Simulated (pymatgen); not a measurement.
# X-ray and neutron powder patterns of Cs₂LiInCl₆

Cs₂LiInCl₆, trigonal, space group R3̄m (No. 166), with a = 7.318 Å and c = 36.240 Å. The two patterns below are simulations from the same structure, for Mo Kα radiation (0.7107 Å) and neutrons of 1.909 Å (without magnetic scattering). The axis Q = 4π sin θ/λ doesn’t depend on the wavelength, so lines of the same planes stand at the same place.

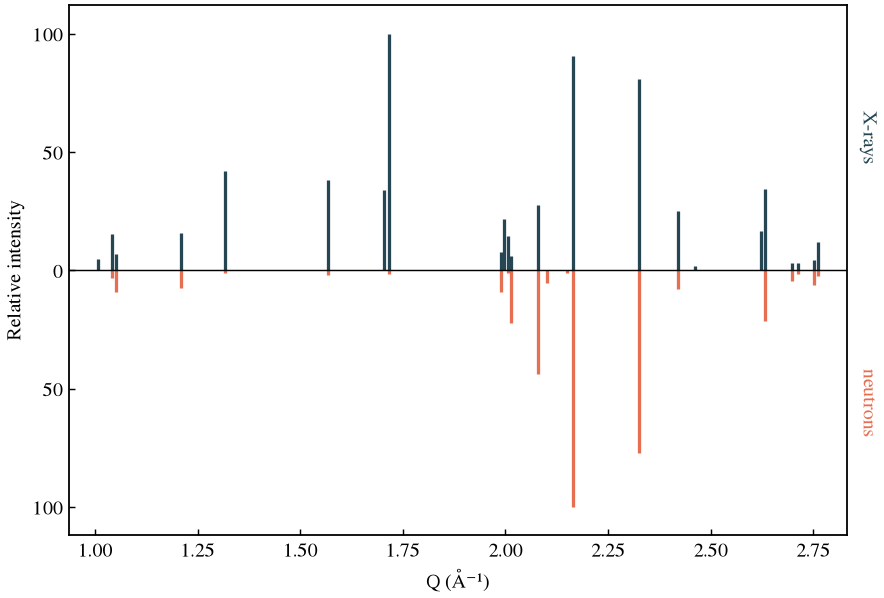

In the range that both cover, (110) (d = 3.659 Å) is the strongest line with X-rays and (205) (d = 2.904 Å) with neutrons. (110) goes from 100 % with X-rays to 2 % with neutrons. X-rays scatter from electrons, so Cs with 55 of them outweighs Li with 3, and the atoms' scattering falls off towards high Q. Neutrons scatter from nuclei, without such a fall-off, and with scattering lengths that have nothing to do with the number of electrons: 5.4 fm for Cs, 4.1 fm for In, 9.6 fm for Cl and −1.9 fm for Li. The negative sign of Li means a phase opposite to that of the other nuclei. Both patterns are scaled to their strongest line in the range shown, and some weak lines are left out.

Measured cost of the runs behind these results (pymatgen, Cs2LiInCl6), all on 1 thread of Arm Neoverse V1, shared host:

| run | wall time |
| --- | --- |
| X-ray powder pattern | 1.5 s |
| neutron powder pattern | 1.5 s |
